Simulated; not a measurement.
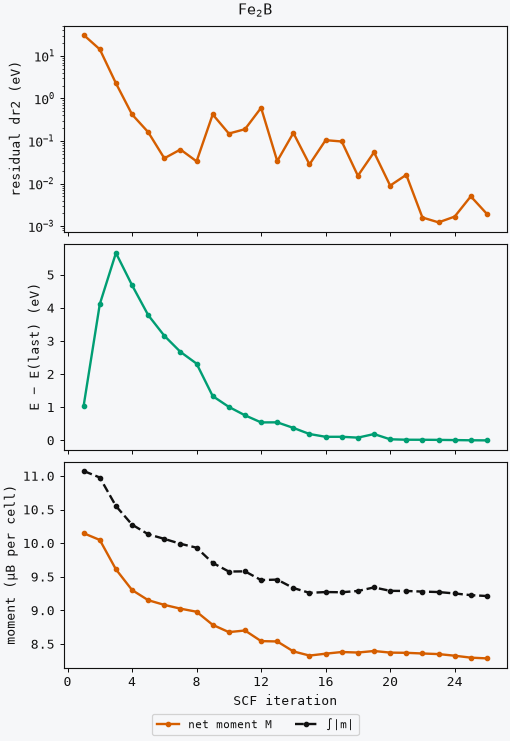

The plot shows the SCF iterations of a calculation: density residual dr2, Harris–Foulkes energy less its last value, magnetic moments. dr2 is the charge part; the magnetisation has a residual of its own.

Program: an electronic-structure code.

```
crystal:
  lattice:
    - [-2.549, 2.549, 2.12]
    - [2.549, -2.549, 2.12]
    - [2.549, 2.549, -2.12]
  atoms:
    - { symbol: B, position: [0.0, 0.0, 0.0] }
    - { symbol: B, position: [0.5, 0.5, 0.0] }
    - { symbol: Fe, position: [0.3667, 0.3667, 0.3334], spin: 4.0 }
    - { symbol: Fe, position: [0.6333, 0.9667, 0.0], spin: 4.0 }
    - { symbol: Fe, position: [0.0333, 0.0333, 0.6666], spin: 4.0 }
    - { symbol: Fe, position: [0.9667, 0.6333, 0.0], spin: 4.0 }
  symmetry: { detect: false, time_reversal: true }
magnetization:
  spin_polarized: true
hamiltonian:
  xc: pbe
  pseudopotentials: { kind: paw }
  hubbard:
    sites:
      - { site: 2, l: d, u_eff: 5.3, starting_ns: [{ spin: up, occupation_matrix: s2up }, { spin: down, occupation_matrix: s2down }] }
      - { site: 3, l: d, u_eff: 5.3, starting_ns: [{ spin: up, occupation_matrix: s3up }, { spin: down, occupation_matrix: s3down }] }
      - { site: 4, l: d, u_eff: 5.3, starting_ns: [{ spin: up, occupation_matrix: s4up }, { spin: down, occupation_matrix: s4down }] }
      - { site: 5, l: d, u_eff: 5.3, starting_ns: [{ spin: up, occupation_matrix: s5up }, { spin: down, occupation_matrix: s5down }] }
    occupation_matrices:
      s2up:
        matrix:
          - [0.999999, 0.0, 0.0, 0.0, 0.0]
          - [0.0, 0.999999, 0.0, 0.0, 0.0]
          - [0.0, 0.0, 0.999999, 0.0, 0.0]
          - [0.0, 0.0, 0.0, 0.999999, 0.0]
          - [0.0, 0.0, 0.0, 0.0, 0.999999]
      s2down:
        matrix:
          - [0.999999, 0.0, 0.0, 0.0, 0.0]
          - [0.0, 1.0e-06, 0.0, 0.0, 0.0]
          - [0.0, 0.0, 0.999999, 0.0, 0.0]
          - [0.0, 0.0, 0.0, 1.0e-06, 0.0]
          - [0.0, 0.0, 0.0, 0.0, 1.0e-06]
      s3up:
        matrix:
          - [0.999999, 0.0, 0.0, 0.0, 0.0]
          - [0.0, 0.999999, 0.0, 0.0, 0.0]
          - [0.0, 0.0, 0.999999, 0.0, 0.0]
          - [0.0, 0.0, 0.0, 0.999999, 0.0]
          - [0.0, 0.0, 0.0, 0.0, 0.999999]
      s3down:
        matrix:
          - [1.0e-06, 0.0, 0.0, 0.0, 0.0]
          - [0.0, 0.999999, 0.0, 0.0, 0.0]
          - [0.0, 0.0, 1.0e-06, 0.0, 0.0]
          - [0.0, 0.0, 0.0, 1.0e-06, 0.0]
          - [0.0, 0.0, 0.0, 0.0, 1.0e-06]
      s4up:
        matrix:
          - [0.999999, 0.0, 0.0, 0.0, 0.0]
          - [0.0, 0.999999, 0.0, 0.0, 0.0]
          - [0.0, 0.0, 0.999999, 0.0, 0.0]
          - [0.0, 0.0, 0.0, 0.999999, 0.0]
          - [0.0, 0.0, 0.0, 0.0, 0.999999]
      s4down:
        matrix:
          - [0.999999, 0.0, 0.0, 0.0, 0.0]
          - [0.0, 1.0e-06, 0.0, 0.0, 0.0]
          - [0.0, 0.0, 1.0e-06, 0.0, 0.0]
          - [0.0, 0.0, 0.0, 1.0e-06, 0.0]
          - [0.0, 0.0, 0.0, 0.0, 0.999999]
      s5up:
        matrix:
          - [0.999999, 0.0, 0.0, 0.0, 0.0]
          - [0.0, 0.999999, 0.0, 0.0, 0.0]
          - [0.0, 0.0, 0.999999, 0.0, 0.0]
          - [0.0, 0.0, 0.0, 0.999999, 0.0]
          - [0.0, 0.0, 0.0, 0.0, 0.999999]
      s5down:
        matrix:
          - [0.999999, 0.0, 0.0, 0.0, 0.0]
          - [0.0, 1.0e-06, 0.0, 0.0, 0.0]
          - [0.0, 0.0, 1.0e-06, 0.0, 0.0]
          - [0.0, 0.0, 0.0, 0.999999, 0.0]
          - [0.0, 0.0, 0.0, 0.0, 1.0e-06]
basis:
  ecutwfc: 420
kpoints:
  mp_grid: { grid: [6, 6, 6] }
scf:
  occupations: { method: fermi_dirac, width: 0.05 }
  lower_state_search: "off"
  max_iter: 200
output:
  forces: true
  stress: true
```

Run as:
```bash
dft run input.yaml --threads 2 --pin off --max-ram 5120MiB --backend cpu --events-out ev --progress --plain --runs-dir out
```

**How did this run end?**

It did not finish: the time limit cut it off after 26 iterations. The residual comes down slowly and unevenly, and has reached only 1.9 × 10⁻³ when the run stops. The program keeps the magnetisation out of the quasi-Newton mixer until iteration 7 and then restarts the mixer with it. From the first spectrum the program read the system as a metal and chose the Kerker preconditioner.

**What is the residual at the start and at the end?**

It starts near 30 and ends near 2 × 10⁻³ eV.

**How do the moments develop?**

The net moment goes from 10.1 to 8.3 μB per cell, though in an unconverged run this needn't be final.

Time and hardware: the run behind this (6 atoms in its input) was stopped at its time limit after 90 s of wall time on 2 threads of Arm Neoverse V2, with a peak memory of 0.72 GiB. The host was shared with other jobs. The program was a development build.
